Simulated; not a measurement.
## C2H8Be2: single-point calculation

C2H8Be2, computed with RKS r2SCAN-D4/def2-TZVP.

The geometry comes from this level: r2SCAN-D4/def2-TZVP.

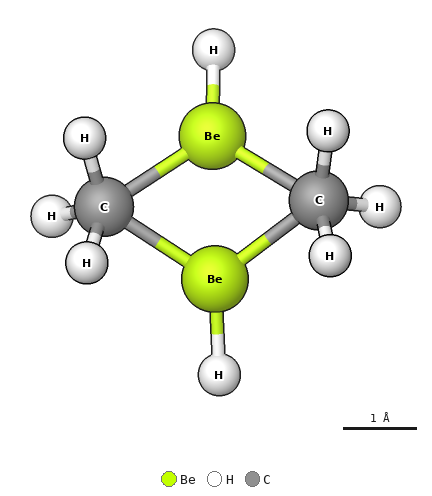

Fig. 1: The structure as given in the input (ball-and-stick view, seen at a tilt). Sticks mark near contacts. Bond lengths as drawn: Be–C 1.83 Å, Be–H 1.35 Å and C–H 1.09 to 1.10 Å.

### The input
```yaml
crystal:
  periodic: [false, false, false]
  atoms:
    - {symbol: Be, position_ang: [-0.888892, 0.521935, 0.037051]}
    - {symbol: H, position_ang: [-2.046343, 1.207747, -0.030116]}
    - {symbol: C, position_ang: [-0.727466, -1.300490, 0.039588]}
    - {symbol: Be, position_ang: [0.765531, -0.421369, -0.548083]}
    - {symbol: H, position_ang: [1.710973, -0.934384, -1.358946]}
    - {symbol: C, position_ang: [0.780248, 1.257473, 0.178974]}
    - {symbol: H, position_ang: [-1.399964, -1.180851, 0.904480]}
    - {symbol: H, position_ang: [-1.299330, -1.830735, -0.721740]}
    - {symbol: H, position_ang: [0.043339, -2.004066, 0.393733]}
    - {symbol: H, position_ang: [0.308231, 1.717346, 1.062327]}
    - {symbol: H, position_ang: [1.001983, 2.073104, -0.509055]}
    - {symbol: H, position_ang: [1.751690, 0.894280, 0.551787]}
basis:
  gaussian: {orbitals: def2-TZVP, initial_orbitals: start.molden}
hamiltonian: {xc: r2scan, dispersion: d4}
scf: {omitted_lower_state_checks: [starts]}
output: {orbitals: {seedname: orbitals}}
```

Command:
```bash
dft run in.yaml --threads 4 --pin off --events-out ev --progress --plain --max-ram 3916MiB
```

### The program's output
```
Functional definition: r2SCAN
  name "r2SCAN"
  cite "Furness, Kaplan, Ning, Perdew & Sun, J. Phys. Chem. Lett. 11, 8208 (2020) doi:10.1021/acs.jpclett.0c02405"
  cite "Furness, Kaplan, Ning, Perdew & Sun, J. Phys. Chem. Lett. 11, 9248 (2020) doi:10.1021/acs.jpclett.0c03077"
  parent r2scan
  parameter k0 = 0.174
  parameter k1 = 0.065
  parameter a1 = 4.9479
  exchange = r2scan_x(k0 = k0, k1 = k1, a1 = a1)
  correlation = r2scan_c
these checks for a lower state are left out or cut short: starts
994 factors; their error is unknown
mean field evaluation 1: about -3005.9451 eV, gradient 3.9e0 eV
mean field evaluation 2: about -3005.9710 eV, gradient 2.3e-2 eV
mean field evaluation 4: about -3005.9564 eV, gradient 1.3e-4 eV
mean field -3005.95644880 eV, -110.4668619830 hartree, gradient 2.3e-5 eV, S^2 0.000000; 0 other end points of the search recorded, 0 dependent functions left out
reference -3005.95646777 eV, -110.4668626801 hartree; 14, 14 occupied and 134, 134 virtual orbitals, 994 factors
Total energy: -3006.01027840 eV, -110.4688401844 hartree
Checks for a lower state left out: starts
```

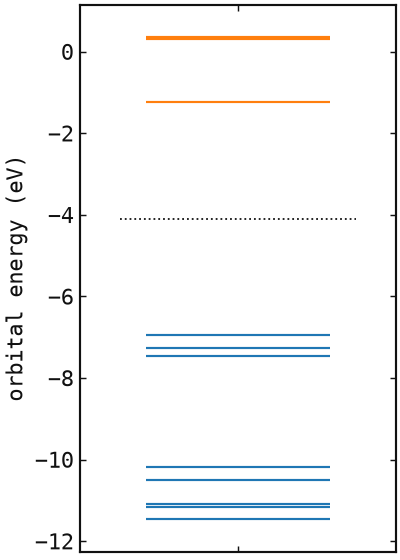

Fig. 2: Orbital energies near the frontier; the dotted line parts filled from empty levels, and levels within 0.02 eV of each other stand side by side. Highest filled −6.95 eV, lowest empty −1.24 eV, 5.71 eV apart.

### Summary

```tsv
quantity	value
outcome	converged
total energy	−3006.0103 eV
mean-field energy	−3005.9565 eV
dispersion energy	−0.0538 eV
SCF solution under orbital rotations	stable
HOMO	−6.95 eV
LUMO	−1.24 eV
hardware	4 threads of Intel Xeon, 122 GiB of memory available, shared host
wall time	0.85 s (CPU time 2.6 s)
peak memory	0.31 GiB
```
